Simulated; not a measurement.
**Run report: ZnH2O, single-point calculation**

- system: ZnH2O
- method: RKS B3LYP-D4/def2-TZVPP

The geometry comes from this level: PBE0-D4/def2-TZVP.

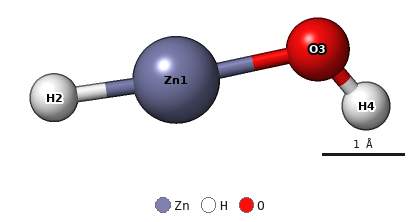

*The structure as given in the input (ball-and-stick view, seen at a tilt; atoms are numbered from 1 in the order of the input). Sticks mark near contacts.*

Bond lengths as drawn: H–O 0.96 Å, H–Zn 1.51 Å and O–Zn 1.77 Å.

## Results in brief

| quantity | value |
| --- | --- |
| outcome | converged |
| total energy | −50502.1685 eV |
| mean-field energy | −50502.1099 eV |
| dispersion energy | −0.0586 eV |
| SCF solution under orbital rotations | stable |
| hardware | 4 threads of Arm Neoverse V1, 23 GiB of memory available, shared host |
| wall time | 0.8 s (CPU time 2.7 s) |
| peak memory | 0.46 GiB |

## The input
```yaml
crystal:
  periodic: [false, false, false]
  atoms:
    - {symbol: Zn, position_ang: [0.413155, -0.649281, 1.134343]}
    - {symbol: H, position_ang: [0.298409, -0.040907, 2.516080]}
    - {symbol: O, position_ang: [0.475265, -1.269788, -0.527008]}
    - {symbol: H, position_ang: [0.983793, -2.065149, -0.687912]}
basis:
  gaussian: {orbitals: def2-TZVPP}
hamiltonian: {xc: {name: B3LYP}, dispersion: d4}
```

Run as:
```bash
dft run in.yaml --threads 4 --pin off --events-out ev --progress --plain --max-ram 9574MiB
```

## What the program printed
```
Functional definition: B3LYP
  name "B3LYP"
  cite "Stephens, Devlin, Chabalowski & Frisch, J. Phys. Chem. 98, 11623 (1994) doi:10.1021/j100096a001"
  cite "Becke, Phys. Rev. A 38, 3098 (1988) doi:10.1103/PhysRevA.38.3098"
  cite "Lee, Yang & Parr, Phys. Rev. B 37, 785 (1988) doi:10.1103/PhysRevB.37.785"
  cite "Vosko, Wilk & Nusair, Can. J. Phys. 58, 1200 (1980) doi:10.1139/p80-159"
  parameter a0 = 0.2
  parameter ax = 0.72
  parameter ac = 0.81
  exchange = (1 - a0 - ax)*slater_x + ax*b88_x + a0*exact_x
  correlation = (1 - ac)*vwn_rpa_c + ac*lyp_c
833 factors; their error is unknown
mean field evaluation 1: about -50494.2556 eV, gradient 7.4e1 eV
mean field evaluation 2: about -50421.8581 eV, gradient 1.9e2 eV
mean field evaluation 4: about -50501.4873 eV, gradient 2.6e1 eV
mean field evaluation 8: about -50502.0418 eV, gradient 1.5e-1 eV
mean field evaluation 16: about -50502.1097 eV, gradient 1.4e-5 eV
mean field -50502.10972476 eV, -1855.9183008256 hartree, gradient 1.4e-5 eV, S^2 0.000000; 0 other end points of the search recorded, 0 dependent functions left out
reference -50502.10993794 eV, -1855.9183086596 hartree; 20, 20 occupied and 103, 103 virtual orbitals, 833 factors
Total energy: -50502.16851989 eV, -1855.9204615065 hartree
```
